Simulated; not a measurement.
InF3

```
In F
1.0
     5.41030    0.00000    0.00000
    -2.70515    4.68546    0.00000
     0.00000    0.00000   14.37750
In F
6 18
Direct
  0.33333 0.66667 0.16667
  0.00000 0.00000 0.50000
  0.66667 0.33333 0.83333
  0.00000 0.00000 0.00000
  0.66667 0.33333 0.33333
  0.33333 0.66667 0.66667
  0.27507 0.33333 0.08333
  0.94173 0.66667 0.41667
  0.60840 0.00000 0.75000
  0.66667 0.94173 0.08333
  0.33333 0.27507 0.41667
  0.00000 0.60840 0.75000
  0.05827 0.72493 0.08333
  0.72493 0.05827 0.41667
  0.39160 0.39160 0.75000
  0.39160 0.00000 0.25000
  0.05827 0.33333 0.58333
  0.72493 0.66667 0.91667
  0.00000 0.39160 0.25000
  0.66667 0.72493 0.58333
  0.33333 0.05827 0.91667
  0.60840 0.60840 0.25000
  0.27507 0.94173 0.58333
  0.94173 0.27507 0.91667
```

Space group R-3c; computed pressure about 3 GPa in this cell.

These are results of DFT r2SCAN, scalar-relativistic, plane waves, PAW, not measurements.

In a PAW calculation such maps are meaningful between the atoms, not at the nuclei.

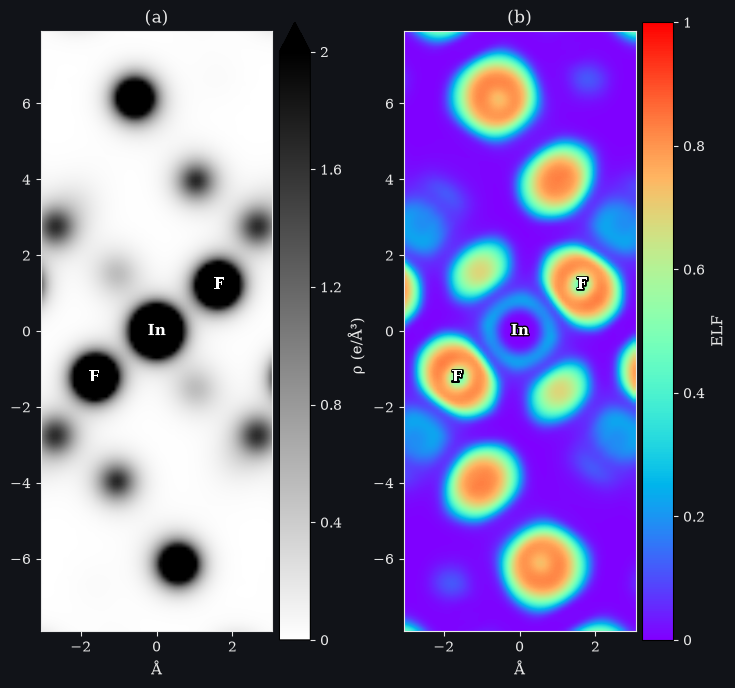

Figure 1. (a) valence electron density; (b) electron localisation function on the (011) plane of the conventional cell.

> What does the map show?

- The section cuts through In and F sites.
- Atoms just off the plane (In, 0.7 Å away and F, 0.4 Å away) can leave unmarked features too.
- In–F (2.05 Å): ρ is about 0.56 e/Å³ halfway; the ELF peaks at about 0.80 in the valence shell of F, 0.6 Å from its nucleus, and drops to about 0.10 between the two atoms; no localised pair shows between them.
- Between the atoms the lowest density in this plane is 0.003 e/Å³.
- The ELF also peaks beside F, away from the bonds: lone-pair regions.

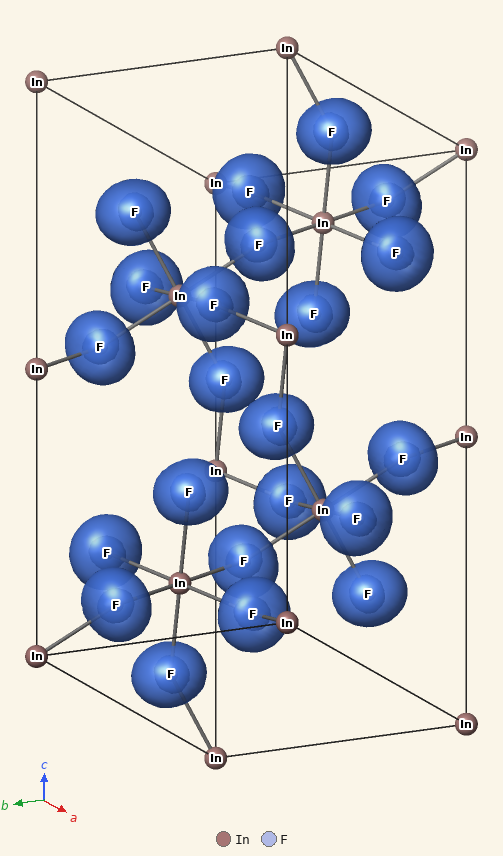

Figure 2. Isosurface of the electron localisation function at 0.75 (blue), seen at an oblique angle. Core shells and regions of very low density are left out. Sticks mark near contacts.

> Where are the electrons localised?

The ELF exceeds this value in 18 regions wrapped around F (the valence shell of each), counted in one cell of 24 atoms. Regions shared between cells count once.

> Metal or insulator at this level of theory?

It is gapped, with a Kohn–Sham gap of 5.3 eV on the k-point mesh (the band edges may lie off the mesh, which would make the gap smaller).

Run time: the r2SCAN single point behind this (8 atoms in its input) took 6.9 s of wall time on 2 threads of Intel Xeon Platinum 8559C (Emerald Rapids), with a peak memory of 0.92 GiB. The command was `dft run input.yaml --threads 2 --pin off --max-ram 5120MiB --backend cpu --events-out ev --progress --plain --runs-dir out`. The host was shared, and the program was a development build.
